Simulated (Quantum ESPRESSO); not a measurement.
# Trilayer MgCl2: surface electronic structure, part 3 of 4

Wanted: the bands by layer, the work function or ionisation potential, and valence spectra of trilayer MgCl2.

Quantum ESPRESSO 7.5; DFT, PBEsol, plane waves, ultrasoft GBRV pseudopotentials, scalar-relativistic.

So far, gap on the k-mesh (eV): step 2 (relaxing the atoms) 4.94.

## (5) Projected DOS and spectra

projwfc.x splits the states by atom and shell, which the spectra need, since each shell has its own cross section.

Contents of projwfc.in:

```
&projwfc
  prefix = 'pes'
  outdir = './tmp'
  filpdos = 'pes'
  ngauss = 0
  degauss = 0.00882
  DeltaE = 0.05
  Emin = -32.89
  Emax = 9.11
/
```

Launch:

```console
OMP_NUM_THREADS=1 mpirun -n 4 projwfc.x -in projwfc.in > projwfc.out
```

What it wrote:

```text
[banner, memory and clock lines left out]
Program PROJWFC v.7.5 starts

          URL

     ./tmp/pes.save/

     IMPORTANT: XC functional enforced from input :
     Exchange-correlation= PBESOL
                           (   1   4  10   8   0   0   0)
     Any further DFT definition will be discarded
     Please, verify this is what you really want

     negative rho (up, down):  9.145E-02 0.000E+00

     Gaussian broadening (read from input): ngauss,degauss=   0    0.008820

     Calling projwave ....
     one sub-group per band group will be used

     linear algebra parallelized on   4 procs

  Problem Sizes
  natomwfc =           39
  nx       =           20
  nbnd     =           50
  nkstot   =           15
  npwx     =         3260
  nkb      =          165

     Atomic states used for projection
     (read from pseudopotential files):

     state #   1: atom   1 (Cl ), wfc  1 (l=0 m= 1)
     state #   2: atom   1 (Cl ), wfc  2 (l=1 m= 1)
     state #   3: atom   1 (Cl ), wfc  2 (l=1 m= 2)
     state #   4: atom   1 (Cl ), wfc  2 (l=1 m= 3)
     state #   5: atom   2 (Mg ), wfc  1 (l=0 m= 1)
     state #   6: atom   2 (Mg ), wfc  2 (l=1 m= 1)
     state #   7: atom   2 (Mg ), wfc  2 (l=1 m= 2)
     state #   8: atom   2 (Mg ), wfc  2 (l=1 m= 3)
     state #   9: atom   2 (Mg ), wfc  3 (l=0 m= 1)
     state #  10: atom   3 (Cl ), wfc  1 (l=0 m= 1)
     state #  11: atom   3 (Cl ), wfc  2 (l=1 m= 1)
     state #  12: atom   3 (Cl ), wfc  2 (l=1 m= 2)
     state #  13: atom   3 (Cl ), wfc  2 (l=1 m= 3)
     state #  14: atom   4 (Cl ), wfc  1 (l=0 m= 1)
     state #  15: atom   4 (Cl ), wfc  2 (l=1 m= 1)
     state #  16: atom   4 (Cl ), wfc  2 (l=1 m= 2)
     state #  17: atom   4 (Cl ), wfc  2 (l=1 m= 3)
     state #  18: atom   5 (Mg ), wfc  1 (l=0 m= 1)
     state #  19: atom   5 (Mg ), wfc  2 (l=1 m= 1)
     state #  20: atom   5 (Mg ), wfc  2 (l=1 m= 2)
     state #  21: atom   5 (Mg ), wfc  2 (l=1 m= 3)
     state #  22: atom   5 (Mg ), wfc  3 (l=0 m= 1)
     state #  23: atom   6 (Cl ), wfc  1 (l=0 m= 1)
     state #  24: atom   6 (Cl ), wfc  2 (l=1 m= 1)
     state #  25: atom   6 (Cl ), wfc  2 (l=1 m= 2)
     state #  26: atom   6 (Cl ), wfc  2 (l=1 m= 3)
     state #  27: atom   7 (Cl ), wfc  1 (l=0 m= 1)
     state #  28: atom   7 (Cl ), wfc  2 (l=1 m= 1)
     state #  29: atom   7 (Cl ), wfc  2 (l=1 m= 2)
     state #  30: atom   7 (Cl ), wfc  2 (l=1 m= 3)
     state #  31: atom   8 (Mg ), wfc  1 (l=0 m= 1)
     state #  32: atom   8 (Mg ), wfc  2 (l=1 m= 1)
     state #  33: atom   8 (Mg ), wfc  2 (l=1 m= 2)
     state #  34: atom   8 (Mg ), wfc  2 (l=1 m= 3)
     state #  35: atom   8 (Mg ), wfc  3 (l=0 m= 1)
     state #  36: atom   9 (Cl ), wfc  1 (l=0 m= 1)
     state #  37: atom   9 (Cl ), wfc  2 (l=1 m= 1)
     state #  38: atom   9 (Cl ), wfc  2 (l=1 m= 2)
     state #  39: atom   9 (Cl ), wfc  2 (l=1 m= 3)

 k =   0.0000000000  0.0000000000  0.0000000000
==== e(   1) =   -76.59050 eV ====
     psi = 0.997*[#  18]+0.001*[#  15]+0.001*[#  24]
    |psi|^2 = 1.000
==== e(   2) =   -76.57394 eV ====
     psi = 0.499*[#   5]+0.499*[#  31]
    |psi|^2 = 1.000
==== e(   3) =   -76.57393 eV ====
     psi = 0.499*[#   5]+0.499*[#  31]
    |psi|^2 = 1.000
==== e(   4) =   -43.57238 eV ====
     psi = 0.999*[#  19]
    |psi|^2 = 1.000
==== e(   5) =   -43.55573 eV ====
     psi = 0.500*[#   6]+0.500*[#  32]
    |psi|^2 = 1.000
==== e(   6) =   -43.55573 eV ====
     psi = 0.500*[#   6]+0.500*[#  32]
    |psi|^2 = 1.000
==== e(   7) =   -43.54518 eV ====
     psi = 0.499*[#  20]+0.499*[#  21]
    |psi|^2 = 1.000
==== e(   8) =   -43.54518 eV ====
     psi = 0.499*[#  20]+0.499*[#  21]
    |psi|^2 = 1.000
==== e(   9) =   -43.52979 eV ====
     psi = 0.499*[#   8]+0.499*[#  33]
    |psi|^2 = 1.000
==== e(  10) =   -43.52979 eV ====
     psi = 0.499*[#   8]+0.499*[#  33]
    |psi|^2 = 1.000
==== e(  11) =   -43.52717 eV ====
     psi = 0.499*[#   7]+0.499*[#  34]
    |psi|^2 = 1.000
==== e(  12) =   -43.52717 eV ====
     psi = 0.499*[#   7]+0.499*[#  34]
    |psi|^2 = 1.000
==== e(  13) =   -16.73628 eV ====
     psi = 0.236*[#  14]+0.236*[#  23]+0.136*[#  10]+0.136*[#  27]+0.122*[#  22]
          +0.037*[#   9]+0.037*[#  35]+0.028*[#   1]+0.028*[#  36]
    |psi|^2 = 0.999
==== e(  14) =   -16.62192 eV ====
     psi = 0.254*[#  10]+0.254*[#  27]+0.110*[#   1]+0.110*[#  36]+0.083*[#   9]
          +0.083*[#  35]+0.051*[#  14]+0.051*[#  23]
    |psi|^2 = 0.999
==== e(  15) =   -16.47920 eV ====
     psi = 0.181*[#   1]+0.181*[#  36]+0.144*[#  14]+0.144*[#  23]+0.089*[#  10]
          +0.089*[#  27]+0.057*[#  22]+0.054*[#   9]+0.054*[#  35]+0.001*[#  11]
          +0.001*[#  28]+0.001*[#  15]+0.001*[#  24]
    |psi|^2 = 0.999
==== e(  16) =   -16.27574 eV ====
     psi = 0.246*[#   1]+0.246*[#  36]+0.213*[#  14]+0.213*[#  23]+0.030*[#  10]
          +0.030*[#  27]+0.008*[#   9]+0.008*[#  35]
    |psi|^2 = 0.997
[...]
psi = 0.243*[#   1]+0.243*[#  36]+0.226*[#  10]+0.226*[#  27]+0.025*[#  14]
          +0.025*[#  23]+0.005*[#  22]+0.001*[#  15]+0.001*[#  24]
[...]
psi = 0.233*[#  14]+0.233*[#  23]+0.168*[#  10]+0.168*[#  27]+0.096*[#   1]
          +0.096*[#  36]
[...]
psi = 0.278*[#  15]+0.278*[#  24]+0.145*[#  11]+0.145*[#  28]+0.037*[#   2]
          +0.037*[#  37]+0.033*[#  22]+0.008*[#   9]+0.008*[#  35]+0.007*[#  14]
          +0.007*[#  23]+0.003*[#   1]+0.003*[#  36]
[...]
psi = 0.261*[#  11]+0.261*[#  28]+0.146*[#   2]+0.146*[#  37]+0.039*[#  15]
          +0.039*[#  24]+0.034*[#   9]+0.034*[#  35]+0.008*[#   1]+0.008*[#  36]
          +0.007*[#  10]+0.007*[#  27]
[...]
psi = 0.183*[#   2]+0.183*[#  37]+0.135*[#  15]+0.135*[#  24]+0.092*[#  11]
          +0.092*[#  28]+0.046*[#  22]+0.037*[#   9]+0.037*[#  35]+0.010*[#  14]
          +0.010*[#  23]+0.009*[#  10]+0.009*[#  27]+0.007*[#   1]+0.007*[#  36]

[...]
psi = 0.238*[#  16]+0.238*[#  26]+0.180*[#  13]+0.180*[#  29]+0.035*[#  17]
          +0.035*[#  25]+0.015*[#   3]+0.015*[#  39]+0.014*[#  12]+0.014*[#  30]
          +0.008*[#   4]+0.008*[#  38]
[...]
psi = 0.238*[#  16]+0.238*[#  26]+0.180*[#  13]+0.180*[#  29]+0.035*[#  17]
          +0.035*[#  25]+0.015*[#   3]+0.015*[#  39]+0.014*[#  12]+0.014*[#  30]
          +0.008*[#   4]+0.008*[#  38]
[...]
psi = 0.265*[#  13]+0.265*[#  29]+0.151*[#  16]+0.151*[#  26]+0.044*[#   3]
          +0.044*[#  39]+0.017*[#  12]+0.017*[#  30]+0.013*[#   4]+0.013*[#  38]

[...]
psi = 0.265*[#  13]+0.265*[#  29]+0.151*[#  16]+0.151*[#  26]+0.044*[#   3]
[...]
+0.021*[#   1]+0.021*[#  36]+0.018*[#   9]+0.018*[#  35]
[...]
+0.074*[#  23]+0.040*[#   9]+0.040*[#  35]+0.005*[#  22]
[...]
+0.138*[#  23]+0.031*[#   9]+0.031*[#  35]+0.025*[#  22]
[...]
+0.054*[#  23]+0.005*[#   9]+0.005*[#  35]+0.003*[#  22]
[...]
+0.094*[#  23]
[...]
psi = 0.003*[#  22]+0.001*[#   9]+0.001*[#  35]
[...]
k =   0.0000000000 -0.5000000000  0.0000000000
[...]
psi = 0.996*[#  18]+0.001*[#  16]+0.001*[#  26]
[...]
psi = 0.498*[#   5]+0.498*[#  31]+0.001*[#   3]+0.001*[#  39]
[...]
psi = 0.498*[#   5]+0.498*[#  31]+0.001*[#  13]+0.001*[#  29]
[...]
psi = 0.999*[#  19]
[...]
psi = 0.255*[#  14]+0.255*[#  23]+0.240*[#  10]+0.240*[#  27]
[...]
psi = 0.287*[#  13]+0.287*[#  29]+0.203*[#  16]+0.203*[#  26]
[...]
psi = 0.489*[#   3]+0.489*[#  39]+0.002*[#  16]+0.002*[#  26]
[...]
psi = 0.491*[#   4]+0.491*[#  38]+0.006*[#  17]+0.006*[#  25]
[...]
psi = 0.002*[#   3]+0.002*[#  39]+0.002*[#  13]+0.002*[#  29]
[...]
k =   0.1250000000  0.1250000000  0.0000000000
[...]
psi = 0.997*[#  18]
[...]
psi = 0.999*[#  19]
[...]
psi = 0.004*[#  22]
[...]
psi = 0.005*[#  22]+0.003*[#   9]+0.003*[#  35]
[...]
k =   0.1250000000  0.2500000000  0.0000000000
[...]
psi = 0.996*[#  18]
[...]
psi = 0.999*[#  19]
[...]
psi = 0.003*[#   9]+0.003*[#  35]+0.002*[#   3]+0.002*[#  39]
[...]
psi = 0.002*[#   9]+0.002*[#  35]+0.001*[#  12]+0.001*[#  30]
[...]
k =   0.1250000000  0.3750000000  0.0000000000
[...]
psi = 0.996*[#  18]+0.001*[#  16]+0.001*[#  26]
[...]
psi = 0.498*[#   5]+0.498*[#  31]+0.001*[#   3]+0.001*[#  39]
[...]
psi = 0.498*[#   5]+0.498*[#  31]+0.001*[#  13]+0.001*[#  29]
[...]
psi = 0.999*[#  19]
[...]
k =   0.1250000000 -0.5000000000  0.0000000000
[...]
psi = 0.995*[#  18]+0.002*[#  16]+0.002*[#  26]
[...]
psi = 0.498*[#   5]+0.498*[#  31]+0.001*[#   3]+0.001*[#  39]
[...]
psi = 0.498*[#   5]+0.498*[#  31]+0.001*[#  13]+0.001*[#  29]
[...]
psi = 0.999*[#  19]
[...]
psi = 0.257*[#  14]+0.257*[#  23]+0.239*[#  10]+0.239*[#  27]
[...]
+0.003*[#  16]+0.003*[#  26]
[...]
+0.002*[#   3]+0.002*[#  39]
[...]
+0.001*[#  29]+0.001*[#  37]
[...]
k =   0.2500000000  0.2500000000  0.0000000000
[...]
psi = 0.996*[#  18]+0.001*[#  16]+0.001*[#  26]
[...]
psi = 0.999*[#  19]
[...]
+0.019*[#  23]+0.002*[#  22]
[...]
+0.002*[#  18]+0.001*[#   9]+0.001*[#  35]
[...]
+0.004*[#  26]
[...]
+0.006*[#  27]+0.006*[#   1]+0.006*[#  36]
[...]
+0.006*[#  38]+0.001*[#  12]+0.001*[#  30]
[...]
+0.002*[#  25]
[...]
+0.002*[#   1]+0.002*[#  36]+0.001*[#  10]+0.001*[#  27]
[...]
+0.002*[#   1]+0.002*[#  36]+0.001*[#   3]+0.001*[#  39]
[...]
+0.003*[#  37]
[...]
+0.002*[#  35]
[...]
+0.001*[#  26]
[...]
+0.016*[#  11]+0.016*[#  28]+0.005*[#   3]+0.005*[#  39]
[...]
+0.006*[#   3]+0.006*[#  39]+0.001*[#  16]+0.001*[#  26]
[...]
+0.008*[#  39]+0.001*[#  13]+0.001*[#  29]
[...]
+0.004*[#  26]+0.002*[#   3]+0.002*[#  39]
[...]
+0.004*[#   3]+0.004*[#  39]+0.002*[#  13]+0.002*[#  29]
[...]
+0.001*[#   4]+0.001*[#  38]
[...]
+0.002*[#  38]+0.001*[#  12]+0.001*[#  30]
[...]
+0.007*[#  29]+0.007*[#  36]+0.005*[#   2]+0.005*[#  37]+0.004*[#  10]
          +0.004*[#  27]
[...]
+0.002*[#  16]+0.002*[#  26]+0.002*[#  37]+0.001*[#  17]+0.001*[#  25]
          +0.001*[#  12]+0.001*[#  30]
[...]
+0.003*[#   2]+0.003*[#  37]+0.003*[#  16]+0.003*[#  26]+0.002*[#  15]
          +0.002*[#  24]+0.001*[#  14]+0.001*[#  23]
[...]
psi = 0.002*[#   9]+0.002*[#  35]+0.001*[#  13]+0.001*[#  29]
[...]
+0.003*[#  13]+0.003*[#  29]+0.002*[#  11]+0.002*[#  28]+0.002*[#  16]
          +0.002*[#  26]+0.002*[#  10]+0.002*[#  27]
[...]
psi = 0.014*[#   9]+0.014*[#  35]+0.005*[#   3]+0.005*[#  39]+0.002*[#  11]
          +0.002*[#  28]+0.001*[#  10]+0.001*[#  13]+0.001*[#  27]+0.001*[#  29]

[...]
psi = 0.028*[#   9]+0.028*[#  35]+0.007*[#  13]+0.007*[#  29]+0.006*[#   3]
          +0.006*[#  39]+0.002*[#   2]+0.002*[#  37]+0.002*[#   1]+0.002*[#  36]
          +0.001*[#  10]+0.001*[#  27]
[...]
psi = 0.042*[#  22]+0.022*[#   9]+0.022*[#  35]+0.012*[#  16]+0.012*[#  26]
          +0.005*[#   3]+0.005*[#  39]+0.005*[#  13]+0.005*[#  29]+0.002*[#  14]
          +0.002*[#  23]+0.001*[#   1]+0.001*[#  36]+0.001*[#   2]+0.001*[#  15]
          +0.001*[#  24]
[...]
psi = 0.002*[#   9]+0.002*[#  35]+0.001*[#   3]+0.001*[#  13]+0.001*[#  29]
          +0.001*[#  22]+0.001*[#  39]
[...]
psi = 0.004*[#  22]+0.002*[#  16]+0.002*[#  26]
[...]
psi = 0.004*[#   9]+0.004*[#  35]+0.002*[#  13]+0.002*[#  29]+0.002*[#   3]
          +0.002*[#  39]
[...]
psi = 0.001*[#  22]
[...]
k =   0.2500000000  0.3750000000  0.0000000000
[...]
psi = 0.995*[#  18]+0.002*[#  16]+0.002*[#  26]
[...]
psi = 0.498*[#   5]+0.498*[#  31]+0.001*[#   3]+0.001*[#  39]
[...]
psi = 0.497*[#   5]+0.497*[#  31]+0.001*[#  13]+0.001*[#  29]
[...]
psi = 0.999*[#  19]
[...]
psi = 0.499*[#   6]+0.499*[#  32]
[...]
psi = 0.499*[#   6]+0.499*[#  32]
[...]
psi = 0.499*[#  20]+0.499*[#  21]
[...]
psi = 0.499*[#  20]+0.499*[#  21]
    |psi|^2 = 1.000
==== e(   9) =   -43.53150 eV ====
     psi = 0.499*[#   8]+0.499*[#  33]
    |psi|^2 = 1.000
==== e(  10) =   -43.53073 eV ====
     psi = 0.499*[#   8]+0.499*[#  33]
    |psi|^2 = 1.000
==== e(  11) =   -43.52884 eV ====
     psi = 0.499*[#   7]+0.499*[#  34]
    |psi|^2 = 1.000
==== e(  12) =   -43.52809 eV ====
     psi = 0.499*[#   7]+0.499*[#  34]
    |psi|^2 = 1.000
==== e(  13) =   -16.35012 eV ====
     psi = 0.296*[#  14]+0.296*[#  23]+0.151*[#  10]+0.151*[#  27]+0.044*[#  22]
          +0.017*[#   1]+0.017*[#  36]+0.011*[#   9]+0.011*[#  35]
    |psi|^2 = 0.998
==== e(  14) =   -16.30349 eV ====
     psi = 0.331*[#  10]+0.331*[#  27]+0.075*[#  14]+0.075*[#  23]+0.066*[#   1]
          +0.066*[#  36]+0.025*[#   9]+0.025*[#  35]+0.002*[#  22]
    |psi|^2 = 0.998
==== e(  15) =   -16.25023 eV ====
     psi = 0.199*[#  10]+0.199*[#  27]+0.153*[#  14]+0.153*[#  23]+0.119*[#   1]
          +0.119*[#  36]+0.018*[#   9]+0.018*[#  35]+0.016*[#  22]
    |psi|^2 = 0.998
==== e(  16) =   -16.18734 eV ====
     psi = 0.360*
```

Elapsed: 1.8 s, on 4 MPI ranks of Arm Neoverse V1, shared host; 7 s of CPU time.

This step gave:

- zero of energy: valence-band maximum
- gap from the DOS mesh: 4.939 eV
- share of occupied states in no projected shell: 0.0089 of the occupied states in the window

The DOS has structure finer than the step of the table below, so its rows give means over 1 eV, whole bins alone (the curve runs from -15.0 to 9.33 eV). Peaks (eV: height): total -12.7: 32.1, -1.4: 21.4, -0.9: 16.2, -0.1: 26.3; Cl 3p -2.8: 6.36, -1.4: 20.8, -0.9: 15.9, -0.1: 26.1; Cl 3s -12.7: 31.2; Mg 3s 6.5: 1.74, 6.8: 2.45, 7.5: 1.35, 8.6: 1.64; Mg 3p* 7.9: 7.07, 8.5: 9.46.

* holds the states left over by the projection beside any projected weight of its own. Table of DOS by E, zero at the valence-band maximum; means over each step; values in states/eV/cell:

```csv
E (eV),total,Cl 3p,Cl 3s,Mg 3s,Mg 3p*
-14,6.9e-5,0,5.6e-5,1.3e-5,0
-13,11.0,0.0356,10.3,0.554,0.00413
-12,1.05,0.00310,1.03,0.00749,4.8e-4
-11,0,0,0,0,0
-10,0,0,0,0,0
-9,0,0,0,0,0
-8,0,0,0,0,0
-7,0,0,0,0,0
-6,0,0,0,0,0
-5,0,0,0,0,0
-4,8.4e-5,6.6e-5,0,1.8e-5,0
-3,3.75,3.05,0.0528,0.615,0.0353
-2,8.44,7.89,0.0843,0.324,0.141
-1,14.2,13.9,0.0434,0.0538,0.205
0,9.65,9.57,0.00994,0.00795,0.0611
1,0,0,0,0,0
2,0,0,0,0,0
3,0,0,0,0,0
4,0,0,0,0,0
5,0.203,0.0206,0.0309,0.141,0.0108
6,1.45,0.172,0.128,0.817,0.337
7,5.43,0.400,0.159,1.60,3.28
8,7.07,0.276,0.0452,0.766,5.98
```

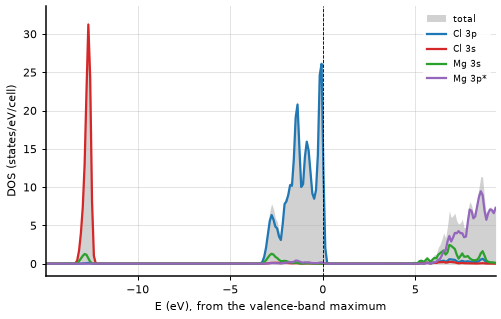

DOS against E.

This run's widths, added to any smearing of the DOS itself: Gaussian 0.6 eV, Lorentzian 0.2 eV. Intensity against binding energy, zero at the valence-band maximum; values in % of the maximum within 13 eV:

```csv
binding energy (eV),21.2 eV,100 eV,150 eV,1486.7 eV,5950 eV
-1,3.39,3.37,3.38,1.03,0.285
0,74.6,73.2,73.7,22.1,5.81
1,96.6,97.3,97.0,28.7,7.70
2,59.0,58.5,59.0,18.5,5.49
3,23.5,23.7,23.9,8.03,2.74
4,1.69,1.73,1.74,0.586,0.209
5,0.680,0.727,0.728,0.265,0.115
6,0.393,0.454,0.453,0.191,0.104
7,0.260,0.343,0.341,0.175,0.118
8,0.185,0.309,0.305,0.197,0.156
9,0.139,0.339,0.334,0.270,0.239
10,0.109,0.491,0.479,0.466,0.443
11,0.0871,1.11,1.08,1.18,1.16
12,-,13.6,13.1,15.1,15.0
13,-,60.1,58.6,69.5,69.5
14,-,2.11,2.06,2.40,2.39
```

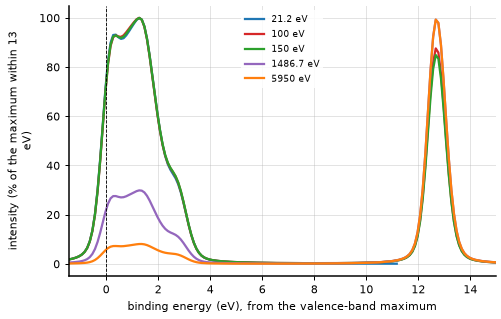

Intensity, plotted against binding energy.

Maxima picked by a test of local sharpness, so broad peaks and shoulders can be missing; peaks within 0.45 eV of a curve's cut are left out. Valence peaks, by row:

```csv
photon energy (eV),binding energy (eV),height (% of the maximum within 13 eV),main shell,its share (%)
21.2,1.293,100,Cl 3p,99.95
21.2,0.3429,93.36,Cl 3p,99.98
100,12.69,88.08,Cl 3s,98.69
100,1.293,100,Cl 3p,99.28
100,0.3429,92.9,Cl 3p,99.7
150,12.69,85.42,Cl 3s,98.75
150,1.293,100,Cl 3p,99.35
150,0.3429,92.98,Cl 3p,99.73
1487,12.69,100,Cl 3s,99.28
1487,1.293,29.92,Cl 3p,98.04
1487,0.2929,27.65,Cl 3p,99.2
5950,12.69,100,Cl 3s,99.52
5950,1.343,8.106,Cl 3p,92.99
```

The intensity has structure finer than the step of the table below, so its rows give means over 2 eV, whole bins alone (the curve runs from -15.0 to 1.43 eV). Peaks (eV: height): Cl K-beta -1.3: 100.0; Cl K-beta, E along x -1.4: 98.8, -0.2: 94.5; Cl K-beta, E along y -1.4: 98.8, -0.2: 94.5; Cl K-beta, E along z -0.9: 134; Cl L2,3 -12.7: 99.3.

Shapes are the site's partial DOS without matrix elements, which overweights lines from ligand s bands. The intensity by emission energy less the core level's binding energy, zero at the valence-band maximum; means over each step; values in % of the unpolarised maximum:

```csv
emission energy less the core level's binding energy (eV),Cl K-beta,"Cl K-beta, E along x","Cl K-beta, E along y","Cl K-beta, E along z","Cl L2,3","Mg L2,3"
-12,0.374,0.310,0.310,0.501,25.2,17.9
-10,0.412,0.414,0.414,0.409,0.133,0.00138
-8,0.702,0.714,0.714,0.678,0.0394,8.4e-4
-6,1.53,1.58,1.58,1.42,0.0197,0.00151
-4,8.47,9.69,9.69,6.04,0.0366,5.20
-2,67.3,67.9,67.9,66.2,0.397,38.0
0,61.9,59.9,59.9,65.9,0.0817,1.24
```

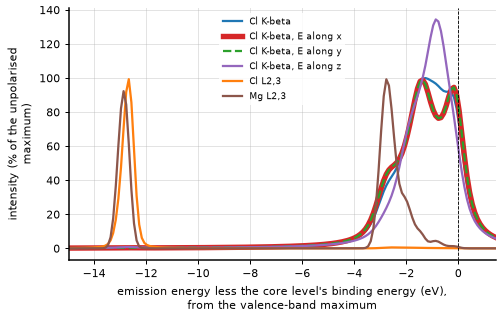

Intensity, plotted against emission energy less the core level's binding energy.

Sums over each group's atoms; left-over states aren't shared out by site. Site centres, by row:

```csv
group,element,shell,occupied states,centre of occupied part (eV),centre up to the window's top (eV)
layer 1,Cl,3s,1.927,-12.5,-11.88
layer 1,Cl,3p,5.736,-1.099,-0.8328
layer 2,Mg,3s,0.5194,-6.2,3.314
layer 3,Cl,3s,1.927,-12.56,-11.93
layer 3,Cl,3p,5.733,-1.188,-0.9234
middle,Mg,3s,0.5229,-6.239,3.206
other layers,Cl,3s,7.709,-12.54,-11.92
other layers,Cl,3p,22.93,-1.166,-0.9023
other layers,Mg,3s,0.5194,-6.2,3.314
```

Window up to 9.3 eV. Shell moments, by row:

```csv
element,shell,occupied states an atom,centre of occupied part (eV),rms width of occupied part (eV),centre up to the window's top (eV),rms width up to the window's top (eV)
Cl,3s,1.927,-12.54,1.386,-11.91,3.679
Cl,3p,5.734,-1.158,0.9177,-0.8942,1.745
Mg,3s,0.5206,-6.213,5.008,3.278,6.682
Mg,3p*,0.1489,-1.471,1.351,7.906,1.766
```

[end of part 3 of 4]

[Logs are printed without paths, hosts, clocks, repeated set-up lines and the standing remarks that a program may print on its own settings, such as how far it seeks lower states.]

[Hosts, paths, dates, database ids (printed as entryN), source tags and the programs' standing remarks are cut or masked in the printed files.]

[Maps of the electrostatic potential energy from the unnamed code leave out the sawtooth potential of an applied field or a dipole correction, so their vacuum need not be flat; work functions include it.]
